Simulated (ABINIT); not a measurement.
# AlP (F-43m): making up for missing bands, part 2 of 2

Can a closure trick stand in for empty bands in GW on AlP (F-43m)?

ABINIT 10.8.3; PBE and many-body steps on it, plane waves. Known limits of the many-body steps: not at the basis limit; coarse k mesh.

So far. Step 3 (Screening, 4×4×4 mesh, 174 bands, screening to 228.6 eV): Local fields lower ε∞ by 12 %. On a Γ-centred mesh this coarse the value itself is usually too large, while a short band sum pulls it down. Step 4 (174 bands): The gap on the mesh goes from 1.59 eV to 2.38 eV, a correction of +0.79 eV.

**6. 19 bands**

This step: G0W0 on PBE, plane waves, norm-conserving pseudopotentials.

File run.abi:

```
acell 3*1.0 Angstrom
rprim 
  -0.000000000000 2.736483713000 2.736483713000
  2.736483713000 -0.000000000000 2.736483713000
  2.736483713000 2.736483713000 -0.000000000000
ntypat 2
znucl 13 15
natom 2
typat 1 2
xred 
  0.000000000000 0.000000000000 0.000000000000
  0.750000000000 0.750000000000 0.750000000000
pp_dirpath "pseudos"
pseudos "Al.upf, P.upf"
ecut 18
ngkpt 4 4 4
nshiftk 1
shiftk 0 0 0
kptopt 1
chksymbreak 0
istwfk *1
occopt 1
irdwfk 1
optdriver 4
nband 19
gwcalctyp 0
ecutsigx 18
symsigma 1
nkptgw 2
kptgw 
  0.0000000000 0.0000000000 0.0000000000
  0.5000000000 0.5000000000 0.0000000000
bdgw 
  2 8
  3 6
ecuteps 8.4
irdscr 1
ppmodel 1
indata_prefix "in"
outdata_prefix "out"
tmpdata_prefix "tmp"
```

The run is started by

```bash
> OMP_NUM_THREADS=1 mpirun -n 8 abinit run.abi > log
```

Output:

```text
.Version 10.8.3 of ABINIT. v10.8.2 released Aug 2026.

 Symmetries : space group F-4 3 m (#216); Bravais cF (face-center cubic)
[... echo of the input left out ...]
== DATASET  1 ==================================================================
-   mpi_nproc: 8, omp_nthreads: 1 (-1 if OMP is not activated)

--- !DatasetInfo
iteration_state: {dtset: 1, }
dimensions: {natom: 2, nkpt: 8, mband: 19, nsppol: 1, nspinor: 1, nspden: 1, mpw: 1036, }
cutoff_energies: {ecut:  18.0, pawecutdg:  -1.0, }
electrons: {nelect:   8.00000000E+00, charge:   0.00000000E+00, occopt:   1.00000000E+00, tsmear:   1.00000000E-02, }

 SIGMA: Calculation of the GW corrections

 Based on a program developped by R.W. Godby, V. Olevano, G. Onida, and L. Reining.
 Incorporated in ABINIT by V. Olevano, G.-M. Rignanese, and M. Torrent.
.Using double precision arithmetic ; gwpc =  8

[... cell and pseudopotentials left out ...]
--------------------------------------------------------------------------------

 ==== K-mesh for the wavefunctions ====
 Number of points in the irreducible wedge :     8
[... list of points left out ...]
 Together with 24 symmetry operations and time-reversal symmetry
 yields    64 points in the full Brillouin Zone.

 ==== Q-mesh for screening function ====
 Number of points in the irreducible wedge :     8
[... list of points left out ...]
 Together with 24 symmetry operations and time-reversal symmetry
 yields    64 points in the full Brillouin Zone.

 vcoul_init : cutoff-mode = AUXILIARY_FUNCTION
 q-points for optical limit:   1
     1)      0.000010    0.000020    0.000030
 setmesh: FFT mesh size selected  =    27x   27x   27
          total number of points  =        19683

 Number of electrons calculated from density =    8.0000; Expected =    8.0000
[...]
number of omega for Sigma on real axis              0
 max omega for Sigma on real axis  [eV]           0.00
 zcut for avoiding poles [eV]                     0.10

 EPSILON^-1 parameters (SCR file):
 dimension of the eps^-1 matrix on file            331
 dimension of the eps^-1 matrix used               331
 number of plane-waves for wavefunctions           965
 number of bands                                    19
 number of q-points in IBZ                           8
 number of frequencies                               2
 number of real frequencies                          1
 number of imag frequencies                          1

 matrix elements of self-energy operator (all in [eV])

 Perturbative Calculation

--- !SelfEnergy_ee
iteration_state: {dtset: 1, }
kpoint     : [   0.000,    0.000,    0.000, ]
spin       : 1
KS_gap     :    3.223
QP_gap     :    4.075
Delta_QP_KS:    0.852
data: !SigmaeeData |
     Band     E0 <VxcDFT>   SigX SigC(E0)      Z dSigC/dE  Sig(E)    E-E0       E
        2   3.774 -11.888 -14.159   2.225   0.774  -0.292 -11.923  -0.035   3.739
        3   3.774 -11.888 -14.159   2.225   0.774  -0.292 -11.923  -0.035   3.739
        4   3.774 -11.888 -14.159   2.225   0.774  -0.292 -11.923  -0.035   3.739
[...]
--- !SelfEnergy_ee
iteration_state: {dtset: 1, }
kpoint     : [   0.500,    0.500,    0.000, ]
spin       : 1
KS_gap     :    3.678
QP_gap     :    4.494
Delta_QP_KS:    0.816
data: !SigmaeeData |
     Band     E0 <VxcDFT>   SigX SigC(E0)      Z dSigC/dE  Sig(E)    E-E0       E
[...]
5   5.362  -8.245  -4.458  -3.102   0.801  -0.249  -7.696   0.549   5.911
        6   6.246  -8.972  -4.931  -3.089   0.798  -0.253  -8.211   0.761   7.007

== END DATASET(S) ==============================================================
================================================================================

 -outvars: echo values of variables after computation  --------
           etotal      0.0000000000E+00
            nband          19
             nkpt           8
          spgroup         216
 [... the other variables as echoed above ...]

 Calculation completed.
```

The job ended after 6 s (8 MPI ranks of Arm Neoverse N1, shared host; peak memory 0.96 GiB; 47 s of CPU time).

This step gave:

```
G0W0 gap on the points computed              : 2.172 eV
starting gap on the mesh                     : 1.587 eV
k of the valence top                         : 0, 0, 0
k of the conduction bottom                   : 0.5, 0.5, 0
Z at the valence top                         : 0.774
Z at the conduction bottom                   : 0.801
least direct G0W0 gap on the computed points : 4.076 eV
```

Against G0W0 in ABINIT (4×4×4 mesh, 174 bands, screening to 228.6 eV, Godby-Needs plasmon pole), the gap moves by −0.210 eV.

**7. Screening, 4×4×4 mesh, 19 bands, screening to 228.6 eV**

This step: RPA screening on PBE, plane waves, norm-conserving pseudopotentials.

run.abi: that of step 6 with these lines changed.

```diff
@@ -23,17 +23,10 @@
 irdwfk 1
-optdriver 4
+optdriver 3
 nband 19
-gwcalctyp 0
-ecutsigx 18
-symsigma 1
-nkptgw 2
-kptgw 
-  0.0000000000 0.0000000000 0.0000000000
-  0.5000000000 0.5000000000 0.0000000000
-bdgw 
-  2 8
-  3 6
 ecuteps 8.4
-irdscr 1
-ppmodel 1
+inclvkb 2
+awtr 1
+symchi 1
+gwcomp 1
+gwencomp 3
 indata_prefix "in"
```

Output:

```text
.Version 10.8.3 of ABINIT. v10.8.2 released Aug 2026.

 Symmetries : space group F-4 3 m (#216); Bravais cF (face-center cubic)
[... echo of the input left out ...]
== DATASET  1 ==================================================================
-   mpi_nproc: 8, omp_nthreads: 1 (-1 if OMP is not activated)

--- !DatasetInfo
iteration_state: {dtset: 1, }
dimensions: {natom: 2, nkpt: 8, mband: 19, nsppol: 1, nspinor: 1, nspden: 1, mpw: 1036, }
cutoff_energies: {ecut:  18.0, pawecutdg:  -1.0, }
[...]
--------------------------------------------------------------------------------
[... chi0 elements left out ...]
 For q-point:  0.000010 0.000020 0.000030
  dielectric constant =  10.7165
  dielectric constant without local fields =  12.2170

  Average fulfillment of the sum rule on Im[epsilon] for q-point    1 :    169.42  [%]
[... wings left out ...]
  q-point number  2        q = ( 0.250000, 0.000000, 0.000000) [r.l.u.]
--------------------------------------------------------------------------------
[... chi0 elements left out ...]
  Average fulfillment of the sum rule on Im[epsilon] for q-point    2 :    123.25  [%]

 [... 6 further q-points ...]
```

It took 13 s on 8 MPI ranks; peak memory 0.65 GiB.

This step gave:

```yaml
eps_infinity_with_local_fields_on_this_mesh_along_the_program_s_q_direction: 10.72
the_same_without_local_fields: 12.22
plasma_frequency: 16.41 eV
plane_waves_in_the_screening_matrix: 331
```

**8. 19 bands, completed**

This step: G0W0 on PBE, plane waves, norm-conserving pseudopotentials.

run.abi: that of step 7 with these lines changed.

```diff
@@ -23,8 +23,17 @@
 irdwfk 1
-optdriver 3
+optdriver 4
 nband 19
+gwcalctyp 0
+ecutsigx 18
+symsigma 1
+nkptgw 2
+kptgw 
+  0.0000000000 0.0000000000 0.0000000000
+  0.5000000000 0.5000000000 0.0000000000
+bdgw 
+  2 8
+  3 6
 ecuteps 8.4
-inclvkb 2
-awtr 1
-symchi 1
+irdscr 1
+ppmodel 1
 gwcomp 1
```

Output:

```text
.Version 10.8.3 of ABINIT. v10.8.2 released Aug 2026.

 Symmetries : space group F-4 3 m (#216); Bravais cF (face-center cubic)
[... echo of the input left out ...]
== DATASET  1 ==================================================================
-   mpi_nproc: 8, omp_nthreads: 1 (-1 if OMP is not activated)

--- !DatasetInfo
iteration_state: {dtset: 1, }
dimensions: {natom: 2, nkpt: 8, mband: 19, nsppol: 1, nspinor: 1, nspden: 1, mpw: 1036, }
cutoff_energies: {ecut:  18.0, pawecutdg:  -1.0, }
[...]
Band     E0 <VxcDFT>   SigX SigC(E0)      Z dSigC/dE  Sig(E)    E-E0       E
[...]
5   5.362  -8.245  -4.458  -3.437   0.801  -0.249  -7.965   0.280   5.642
        6   6.246  -8.972  -4.931  -3.484   0.798  -0.254  -8.527   0.445   6.691

== END DATASET(S) ==============================================================
================================================================================

 -outvars: echo values of variables after computation  --------
           etotal      0.0000000000E+00
            nband          19
             nkpt           8
          spgroup         216
 [... the other variables as echoed above ...]

 Calculation completed.
```

The job ended after 6.3 s (8 MPI ranks; peak memory 0.99 GiB; 50 s of CPU time).

Numbers from this step:

- G0W0 gap on the points computed: 2.331 eV
- starting gap on the mesh: 1.587 eV
- k of the valence top: 0, 0, 0
- k of the conduction bottom: 0.5, 0.5, 0
- least direct G0W0 gap on the computed points: 4.127 eV

Against G0W0 in ABINIT (4×4×4 mesh, 174 bands, screening to 228.6 eV, Godby-Needs plasmon pole), the gap moves by −0.051 eV.

**9. Screening, 4×4×4 mesh, 64 bands, screening to 228.6 eV**

This step: RPA screening on PBE, plane waves, norm-conserving pseudopotentials.

run.abi: that of step 8 with these lines changed.

```diff
@@ -23,19 +23,8 @@
 irdwfk 1
-optdriver 4
-nband 19
-gwcalctyp 0
-ecutsigx 18
-symsigma 1
-nkptgw 2
-kptgw 
-  0.0000000000 0.0000000000 0.0000000000
-  0.5000000000 0.5000000000 0.0000000000
-bdgw 
-  2 8
-  3 6
+optdriver 3
+nband 64
 ecuteps 8.4
-irdscr 1
-ppmodel 1
-gwcomp 1
-gwencomp 3
+inclvkb 2
+awtr 1
+symchi 1
 indata_prefix "in"
```

Output:

```text
.Version 10.8.3 of ABINIT. v10.8.2 released Aug 2026.

 Symmetries : space group F-4 3 m (#216); Bravais cF (face-center cubic)
[... echo of the input left out ...]
== DATASET  1 ==================================================================
-   mpi_nproc: 8, omp_nthreads: 1 (-1 if OMP is not activated)

--- !DatasetInfo
iteration_state: {dtset: 1, }
dimensions: {natom: 2, nkpt: 8, mband: 64, nsppol: 1, nspinor: 1, nspden: 1, mpw: 1036, }
cutoff_energies: {ecut:  18.0, pawecutdg:  -1.0, }
[...]
--------------------------------------------------------------------------------
[... chi0 elements left out ...]
 For q-point:  0.000010 0.000020 0.000030
  dielectric constant =  10.7297
  dielectric constant without local fields =  12.2230

  Average fulfillment of the sum rule on Im[epsilon] for q-point    1 :     80.86  [%]
[... wings left out ...]
  q-point number  2        q = ( 0.250000, 0.000000, 0.000000) [r.l.u.]
--------------------------------------------------------------------------------
[... chi0 elements left out ...]
  Average fulfillment of the sum rule on Im[epsilon] for q-point    2 :     88.12  [%]

 [... 6 further q-points ...]
```

Wall time 9.3 s (8 MPI ranks); peak memory 0.69 GiB.

This step gave:

| Item | Value |
| --- | --- |
| ε∞ with local fields, on this mesh, along the program's q direction | 10.73 |
| the same without local fields | 12.22 |
| plasma frequency | 16.41 eV |
| plane waves in the screening matrix | 331 |

**10. 64 bands**

This step: G0W0 on PBE, plane waves, norm-conserving pseudopotentials.

run.abi: that of step 9 with these lines changed.

```diff
@@ -23,8 +23,17 @@
 irdwfk 1
-optdriver 3
+optdriver 4
 nband 64
+gwcalctyp 0
+ecutsigx 18
+symsigma 1
+nkptgw 2
+kptgw 
+  0.0000000000 0.0000000000 0.0000000000
+  0.5000000000 0.5000000000 0.0000000000
+bdgw 
+  2 8
+  3 6
 ecuteps 8.4
-inclvkb 2
-awtr 1
-symchi 1
+irdscr 1
+ppmodel 1
 indata_prefix "in"
```

Output:

```text
.Version 10.8.3 of ABINIT. v10.8.2 released Aug 2026.

 Symmetries : space group F-4 3 m (#216); Bravais cF (face-center cubic)
[... echo of the input left out ...]
== DATASET  1 ==================================================================
-   mpi_nproc: 8, omp_nthreads: 1 (-1 if OMP is not activated)

--- !DatasetInfo
iteration_state: {dtset: 1, }
dimensions: {natom: 2, nkpt: 8, mband: 64, nsppol: 1, nspinor: 1, nspden: 1, mpw: 1036, }
cutoff_energies: {ecut:  18.0, pawecutdg:  -1.0, }
[...]
Band     E0 <VxcDFT>   SigX SigC(E0)      Z dSigC/dE  Sig(E)    E-E0       E
[...]
5   5.362  -8.245  -4.458  -3.622   0.795  -0.258  -8.114   0.131   5.493
        6   6.246  -8.972  -4.931  -3.689   0.791  -0.265  -8.694   0.279   6.525

== END DATASET(S) ==============================================================
================================================================================

 -outvars: echo values of variables after computation  --------
           etotal      0.0000000000E+00
            nband          64
             nkpt           8
          spgroup         216
 [... the other variables as echoed above ...]

 Calculation completed.
```

Run time: 11 s. Hardware: 8 MPI ranks; peak memory 1.1 GiB; 86 s of CPU time.

This step gave:

- G0W0 gap on the points computed: 2.296 eV
- starting gap on the mesh: 1.587 eV
- k of the valence top: 0, 0, 0
- k of the conduction bottom: 0.5, 0.5, 0
- least direct G0W0 gap on the computed points: 4.084 eV

Against G0W0 in ABINIT (4×4×4 mesh, 174 bands, screening to 228.6 eV, Godby-Needs plasmon pole), the gap moves by −0.086 eV.

**11. Screening, 4×4×4 mesh, 64 bands, screening to 228.6 eV**

This step: RPA screening on PBE, plane waves, norm-conserving pseudopotentials.

run.abi: that of step 10 with these lines changed.

```diff
@@ -23,17 +23,10 @@
 irdwfk 1
-optdriver 4
+optdriver 3
 nband 64
-gwcalctyp 0
-ecutsigx 18
-symsigma 1
-nkptgw 2
-kptgw 
-  0.0000000000 0.0000000000 0.0000000000
-  0.5000000000 0.5000000000 0.0000000000
-bdgw 
-  2 8
-  3 6
 ecuteps 8.4
-irdscr 1
-ppmodel 1
+inclvkb 2
+awtr 1
+symchi 1
+gwcomp 1
+gwencomp 3
 indata_prefix "in"
```

Output:

```text
.Version 10.8.3 of ABINIT. v10.8.2 released Aug 2026.

 Symmetries : space group F-4 3 m (#216); Bravais cF (face-center cubic)
[... echo of the input left out ...]
== DATASET  1 ==================================================================
-   mpi_nproc: 8, omp_nthreads: 1 (-1 if OMP is not activated)

--- !DatasetInfo
iteration_state: {dtset: 1, }
dimensions: {natom: 2, nkpt: 8, mband: 64, nsppol: 1, nspinor: 1, nspden: 1, mpw: 1036, }
cutoff_energies: {ecut:  18.0, pawecutdg:  -1.0, }
[...]
--------------------------------------------------------------------------------
[... chi0 elements left out ...]
 For q-point:  0.000010 0.000020 0.000030
  dielectric constant =  10.7333
  dielectric constant without local fields =  12.2230

  Average fulfillment of the sum rule on Im[epsilon] for q-point    1 :    104.77  [%]
[... wings left out ...]
  q-point number  2        q = ( 0.250000, 0.000000, 0.000000) [r.l.u.]
--------------------------------------------------------------------------------
[... chi0 elements left out ...]
  Average fulfillment of the sum rule on Im[epsilon] for q-point    2 :     99.50  [%]

 [... 6 further q-points ...]
```

It took 15 s on 8 MPI ranks; peak memory 0.74 GiB.

Numbers from this step:

| Quantity | Value |
| --- | --- |
| ε∞ with local fields, on this mesh, along the program's q direction | 10.73 |
| the same without local fields | 12.22 |
| plasma frequency | 16.41 eV |
| plane waves in the screening matrix | 331 |

**12. 64 bands, completed**

This step: G0W0 on PBE, plane waves, norm-conserving pseudopotentials.

run.abi: that of step 11 with these lines changed.

```diff
@@ -23,8 +23,17 @@
 irdwfk 1
-optdriver 3
+optdriver 4
 nband 64
+gwcalctyp 0
+ecutsigx 18
+symsigma 1
+nkptgw 2
+kptgw 
+  0.0000000000 0.0000000000 0.0000000000
+  0.5000000000 0.5000000000 0.0000000000
+bdgw 
+  2 8
+  3 6
 ecuteps 8.4
-inclvkb 2
-awtr 1
-symchi 1
+irdscr 1
+ppmodel 1
 gwcomp 1
```

Output:

```text
.Version 10.8.3 of ABINIT. v10.8.2 released Aug 2026.

 Symmetries : space group F-4 3 m (#216); Bravais cF (face-center cubic)
[... echo of the input left out ...]
== DATASET  1 ==================================================================
-   mpi_nproc: 8, omp_nthreads: 1 (-1 if OMP is not activated)

--- !DatasetInfo
iteration_state: {dtset: 1, }
dimensions: {natom: 2, nkpt: 8, mband: 64, nsppol: 1, nspinor: 1, nspden: 1, mpw: 1036, }
cutoff_energies: {ecut:  18.0, pawecutdg:  -1.0, }
[...]
Band     E0 <VxcDFT>   SigX SigC(E0)      Z dSigC/dE  Sig(E)    E-E0       E
[...]
5   5.362  -8.245  -4.458  -3.742   0.795  -0.258  -8.209   0.036   5.398
        6   6.246  -8.972  -4.931  -3.836   0.790  -0.265  -8.810   0.162   6.409

== END DATASET(S) ==============================================================
================================================================================

 -outvars: echo values of variables after computation  --------
           etotal      0.0000000000E+00
            nband          64
             nkpt           8
          spgroup         216
 [... the other variables as echoed above ...]

 Calculation completed.
```

Wall time 12 s (8 MPI ranks); peak memory 1.1 GiB.

Numbers from this step:

```
G0W0 gap on the points computed              : 2.378 eV
starting gap on the mesh                     : 1.587 eV
k of the valence top                         : 0, 0, 0
k of the conduction bottom                   : 0.5, 0.5, 0
least direct G0W0 gap on the computed points : 4.115 eV
```

Against G0W0 in ABINIT (4×4×4 mesh, 174 bands, screening to 228.6 eV, Godby-Needs plasmon pole), the gap moves by −0.004 eV.

**13. The runs together**

Times are wall times on 8 MPI ranks of Arm Neoverse N1, shared host, good to a factor of about two. A run's time includes the screening step that it read.

```tsv
run	mesh	bands	screening cutoff (eV)	DFT gap (eV)	gap on the mesh (eV)	direct (eV)	ε∞ used	time
174 bands	4×4×4	174	228.6	1.587	2.382	4.122	10.73	42 s
19 bands	4×4×4	19	228.6	1.587	2.172	4.076	10.68	11 s
19 bands, completed	4×4×4	19	228.6	1.587	2.331	4.127	10.72	20 s
64 bands	4×4×4	64	228.6	1.587	2.296	4.084	10.73	20 s
64 bands, completed	4×4×4	64	228.6	1.587	2.378	4.115	10.73	26 s
```

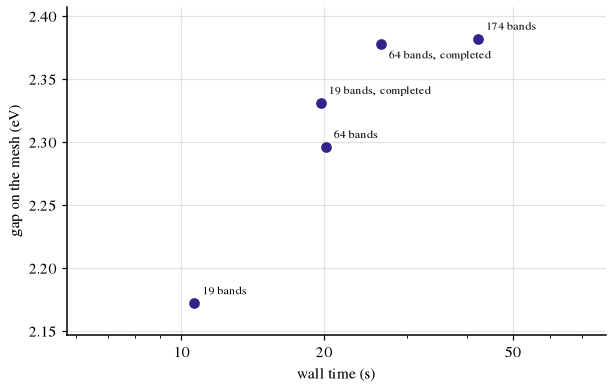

Result against wall time.

**14. What came out**

* 174 bands: 2.382 eV
* 19 bands: 2.172 eV
* 19 bands, completed: 2.331 eV
* 64 bands: 2.296 eV
* 64 bands, completed: 2.378 eV

In words: 19 bands: −0.210 eV against 174 bands. 19 bands, completed: −0.051 eV against 174 bands. 64 bands: −0.086 eV against 174 bands. 64 bands, completed: −0.004 eV against 174 bands. The row with most bands is itself short of the limit, so it is no exact reference, and agreement of a truncated run with it can be a cancellation between the edges. In the G0W0 runs levels were corrected at 2 k points alone, so a gap called «on the mesh» is the least over those, and an edge elsewhere would be missed. The 4×4×4 mesh is coarse for this cell, which bears on the long-range parts of exchange and screening.

[Paths, hosts, dates, memory and timing lines, banners, echoed tables and standing remarks are left out of the program output.]

[Logs are printed without paths, hosts, clocks, repeated set-up lines and the standing remarks that a program may print on its own settings, such as how far it seeks lower states.]

[Runs of the session that timed out or met a known fault of the program may be left out.]

[Hosts, paths, dates, database ids (printed as entryN), source tags and the programs' standing remarks are cut or masked in the printed files.]

[G0W0 gaps are taken among the corrected bands and points alone; a level outside them can change the order at an edge.]

[Where the unnamed code stands beside ABINIT at settings called matched, ABINIT's density can come from a denser mesh and the files from another edition; pairs whose starting gaps differed by over 0.03 eV were left out, so agreement reads better than it is.]
